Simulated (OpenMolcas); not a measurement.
**Mn⁴⁺: multiconfigurational calculation**

System: Mn⁴⁺, among 3 point charges of −1 e at 1.71 Å, trigonal planar (D3h), whose field is part of the energies.
Method: state-averaged SS-CASPT2, IPEA shift 0.25, imaginary shift 0.1 hartree, closed shells 3s 3p correlated, active space 3 electrons in the shell 3d, basis ANO-RCC-VDZP, DKH2 scalar Hamiltonian, spin-orbit coupling by RASSI with atomic mean-field integrals (OpenMolcas).

## Input
```
&GATEWAY
Coord
1

Mn 0.0 0.0 0.0
Basis=ANO-RCC-VDZP
Group=NoSym
NoMove
AngMom=0.0 0.0 0.0
AMFI
XField
3 Angstrom 0
1.710000 0.000000 0.000000 -1.000000
-0.855000 1.480903 0.000000 -1.000000
-0.855000 -1.480903 0.000000 -1.000000
&SEWARD
&RASSCF
FileOrb=start.orb
Symmetry=1
Spin=4
nActEl=3 0 0
Inactive=9
Ras2=5
CIRoot=10 10 1
SDav=10
CIMx=300
Iter=120 100
PrWF=0.3
OrbListing=Nothing
MaxOrb=0
>>> COPY $Project.JobIph JOB001
&RASSCF
FileOrb=start.orb
Symmetry=1
Spin=2
nActEl=3 0 0
Inactive=9
Ras2=5
CIRoot=40 40 1
SDav=40
CIMx=300
Iter=120 100
PrWF=0.3
OrbListing=Nothing
MaxOrb=0
>>> COPY $Project.JobIph JOB002
&RASSI
NrOfJobIphs=2 10 40
1 2 3 4 5 6 7 8 9 10
1 2 3 4 5 6 7 8 9 10 11 12 13 14 15 16 17 18 19 20 21 22 23 24 25 26 27
28 29 30 31 32 33 34 35 36 37 38 39 40
IphNames
JOB001
JOB002
EJob
SpinOrbit
DIPRint=1.0
SOCoupling=1000.0
Subsets=2
Property=9
'ANGMOM' 1 'ANGMOM' 2 'ANGMOM' 3 'MLTPL  1' 1 'MLTPL  1' 2 'MLTPL  1' 3
'AMFI' 1 'AMFI' 2 'AMFI' 3
SOProperty=3
'ANGMOM' 1 'ANGMOM' 2 'ANGMOM' 3
>>> COPY JOB001 $Project.JobIph
&CASPT2
Multistate=10 1 2 3 4 5 6 7 8 9 10
NoMult
Frozen=5
IPEA=0.25
Imaginary=0.1
MaxIter=60
WThr=0.0 0.3 0.05
PrWF=0.5
NoMix
>>> COPY JOB002 $Project.JobIph
&CASPT2
Multistate=40 1 2 3 4 5 6 7 8 9 10 11 12 13 14 15 16 17 18 19 20 21 22
23 24 25 26 27 28 29 30 31 32 33 34 35 36 37 38 39 40
NoMult
Frozen=5
IPEA=0.25
Imaginary=0.1
MaxIter=60
WThr=0.0 0.3 0.05
PrWF=0.5
NoMix
```

The file start.orb holds starting orbitals from an earlier step. A driver script formed the levels outside the program, from RASSI's spin-orbit matrix and the CASPT2 energies (for multi-state variants, the effective Hamiltonian), averaged over the components of each term or state. The log and the time are those of the CASPT2 step.

Command:
```bash
OMP_NUM_THREADS=1 MOLCAS_MEM=1689 MOLCAS_PROJECT=a pymolcas a.inp > a.log  # once for each step of the input, in one work folder
```

## Log (extracts)
```
--- CASPT2 ---
Orbital specifications:
      -----------------------

      Symmetry species                           1
                                                 a
      Frozen orbitals                            5
      Inactive orbitals                          4
      Active orbitals                            5
      Secondary orbitals                        20
      Deleted orbitals                           0
      Number of basis functions                 34
Type of calculation                        SS-CASPT2
      Fock operator                              state-specific
      IPEA shift                                 0.25
      Real shift                                 0.00
      Imaginary shift                            0.10
      The input orbitals will be transformed to quasi-canonical
Reference energy:       -1157.2738300531
      E2 (Non-variational):      -0.2310418709
      Shift correction:          -0.0000559647
      E2 (Variational):          -0.2310978356
      Total energy:           -1157.5049278886
      Residual norm:              0.0000002865
      Reference weight:           0.96677
      Contributions to the CASPT2 correlation energy
      Active & Virtual Only:         -0.0119673565
      One Inactive Excited:          -0.1010820821
      Two Inactive Excited:          -0.1179924323
Reference energy:       -1157.2738213970
      E2 (Non-variational):      -0.2310447808
      Shift correction:          -0.0000559544
      E2 (Variational):          -0.2311007352
      Total energy:           -1157.5049221322
      Residual norm:              0.0000002872
      Reference weight:           0.96677
      Contributions to the CASPT2 correlation energy
      Active & Virtual Only:         -0.0119669035
      One Inactive Excited:          -0.1010855264
      Two Inactive Excited:          -0.1179923509
::    CASPT2 Root  1     Total energy:  -1157.50492789
::    CASPT2 Root  2     Total energy:  -1157.50492213
::    CASPT2 Root  3     Total energy:  -1157.49757886
::    CASPT2 Root  4     Total energy:  -1157.49739140
::    CASPT2 Root  5     Total energy:  -1157.49625631
::    CASPT2 Root  6     Total energy:  -1157.49625630
::    CASPT2 Root  7     Total energy:  -1157.49674346
::    CASPT2 Root  8     Total energy:  -1157.43456530
::    CASPT2 Root  9     Total energy:  -1157.40828871
::    CASPT2 Root 10     Total energy:  -1157.40828859
--- CASPT2 ---
Orbital specifications:
      -----------------------

      Symmetry species                           1
                                                 a
      Frozen orbitals                            5
      Inactive orbitals                          4
      Active orbitals                            5
      Secondary orbitals                        20
      Deleted orbitals                           0
      Number of basis functions                 34
Type of calculation                        SS-CASPT2
      Fock operator                              state-specific
      IPEA shift                                 0.25
      Real shift                                 0.00
      Imaginary shift                            0.10
      The input orbitals will be transformed to quasi-canonical
Reference energy:       -1157.1818624695
      E2 (Non-variational):      -0.2389230351
      Shift correction:          -0.0000629612
      E2 (Variational):          -0.2389859963
      Total energy:           -1157.4208484658
      Residual norm:              0.0000002017
      Reference weight:           0.96487
      Contributions to the CASPT2 correlation energy
      Active & Virtual Only:         -0.0140349143
      One Inactive Excited:          -0.1051484391
      Two Inactive Excited:          -0.1197396817
Reference energy:       -1157.1809145963
      E2 (Non-variational):      -0.2390993503
      Shift correction:          -0.0000628506
      E2 (Variational):          -0.2391622009
      Total energy:           -1157.4200767972
      Residual norm:              0.0000002192
      Reference weight:           0.96482
      Contributions to the CASPT2 correlation energy
      Active & Virtual Only:         -0.0140504450
      One Inactive Excited:          -0.1050353241
      Two Inactive Excited:          -0.1200135812
::    CASPT2 Root  1     Total energy:  -1157.42084847
::    CASPT2 Root  2     Total energy:  -1157.42007680
::    CASPT2 Root  3     Total energy:  -1157.42007678
::    CASPT2 Root  4     Total energy:  -1157.41656504
::    CASPT2 Root  5     Total energy:  -1157.41655977
::    CASPT2 Root  6     Total energy:  -1157.41353998
::    CASPT2 Root  7     Total energy:  -1157.41352841
::    CASPT2 Root  8     Total energy:  -1157.40968308
::    CASPT2 Root  9     Total energy:  -1157.40964931
::    CASPT2 Root 10     Total energy:  -1157.39608654
::    CASPT2 Root 11     Total energy:  -1157.39427862
::    CASPT2 Root 12     Total energy:  -1157.39427853
::    CASPT2 Root 13     Total energy:  -1157.39137803
::    CASPT2 Root 14     Total energy:  -1157.39148762
::    CASPT2 Root 15     Total energy:  -1157.39796238
::    CASPT2 Root 16     Total energy:  -1157.39796225
::    CASPT2 Root 17     Total energy:  -1157.38000975
::    CASPT2 Root 18     Total energy:  -1157.38000712
::    CASPT2 Root 19     Total energy:  -1157.39215171
::    CASPT2 Root 20     Total energy:  -1157.39214478
::    CASPT2 Root 21     Total energy:  -1157.38465296
::    CASPT2 Root 22     Total energy:  -1157.36580768
::    CASPT2 Root 23     Total energy:  -1157.36603707
::    CASPT2 Root 24     Total energy:  -1157.37651766
::    CASPT2 Root 25     Total energy:  -1157.37651409
::    CASPT2 Root 26     Total energy:  -1157.35753976
::    CASPT2 Root 27     Total energy:  -1157.35753993
::    CASPT2 Root 28     Total energy:  -1157.37470148
::    CASPT2 Root 29     Total energy:  -1157.30486701
::    CASPT2 Root 30     Total energy:  -1157.30533414
```

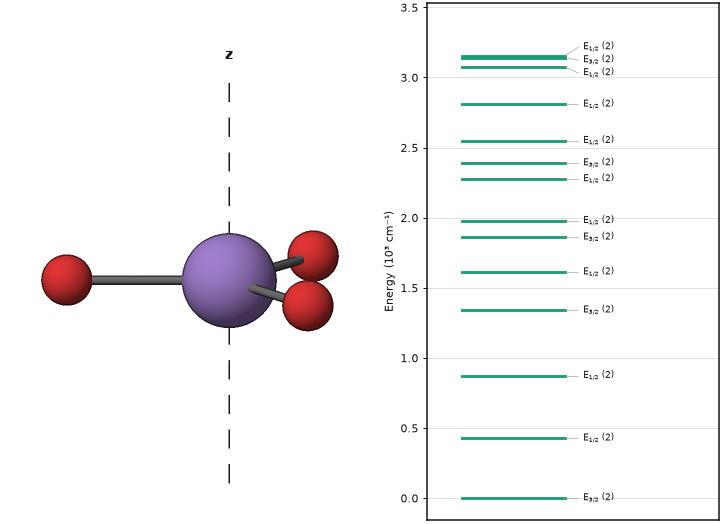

Fig. 1: Mn⁴⁺ (3d³) among 3 point charges of −1 e at 1.71 Å, arranged as: trigonal planar (D3h), with its levels. Labels give the representation in O, Td, D4 or D3 as the site allows (double group for half-integer spin) where it could be assigned and, in brackets, the degeneracy; spin-free states, where drawn, share the zero of the spin-orbit levels. The ground level is E₃/₂, a Kramers doublet, 100 % from states of spin multiplicity 4. Its principal g values are all close to zero. The next level lies at 426 cm⁻¹ (E₁/₂).

## Results in brief

```tsv
quantity	value
outcome	converged
energy of the lowest spin-free term	−1157.50493 hartree
energy of the lowest spin-orbit level	−1157.50818 hartree
CASPT2 correlation energy	−0.2311 hartree
largest spread among components of a term	50.3 cm⁻¹
lowest reference weight	0.960
hardware	1 CPU thread, shared host
wall time	6.6 s
```

## Notes

The components of ²E, which symmetry makes degenerate, are split by 50 cm⁻¹ in CASPT2. This is an artefact; the levels of such states rest on averages and are uncertain by about as much. Caveats: point charges lack covalency, field too small at true ligand charges.
